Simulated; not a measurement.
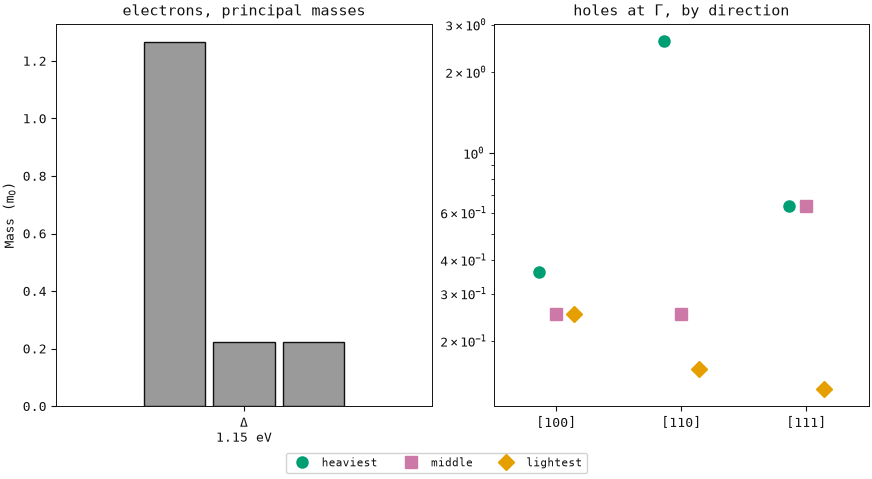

Effective masses at the band extrema of zincblende BP, space group F-43m (No. 216), 2 atoms in the primitive cell, in a cell relaxed beforehand (cubic a = 4.491 Å), in units of the free-electron mass, from finite differences of the levels. Left, the three principal masses of each conduction valley, with its energy above the valence top; right, the masses of the bands that meet at the valence top. Δ is the valley on the line from Γ to X.

Method: LDA, all-electron LAPW, no spin polarisation, no spin-orbit coupling, 8×8×8 k mesh, fixed occupations.

What are the masses of the lowest valley?

It lies at Δ, 1.15 eV above the valence top, with one mass of 1.27 and two of 0.224. Its 6 equivalent valleys give a density-of-states mass N^(2/3) (m1 m2 m3)^(1/3) = 1.32, and averaged over them a conductivity mass 3/(1/m1 + 1/m2 + 1/m3) = 0.308.

How do the hole masses depend on direction?

Along [100] 0.362, 0.253 and 0.253; along [110] 2.61, 0.253 and 0.158; along [111] 0.635, 0.635 and 0.133.

LDA, GGA and most meta-GGA functionals understate gaps. Without spin-orbit coupling the bands that meet at the top aren't the heavy and light holes of experiment. An understated gap makes light masses too light.

Timing: the run behind this (2 atoms in its input) took 2.6 s of wall time on one thread of Intel Xeon 6975P-C (Granite Rapids), with a peak memory of 0.24 GiB. Command: `dft run input.yaml --threads 1 --pin off --max-ram 3072MiB --backend cpu --events-out ev --progress --plain --runs-dir out`. The host was shared, so the time is rough. The program was a development build.
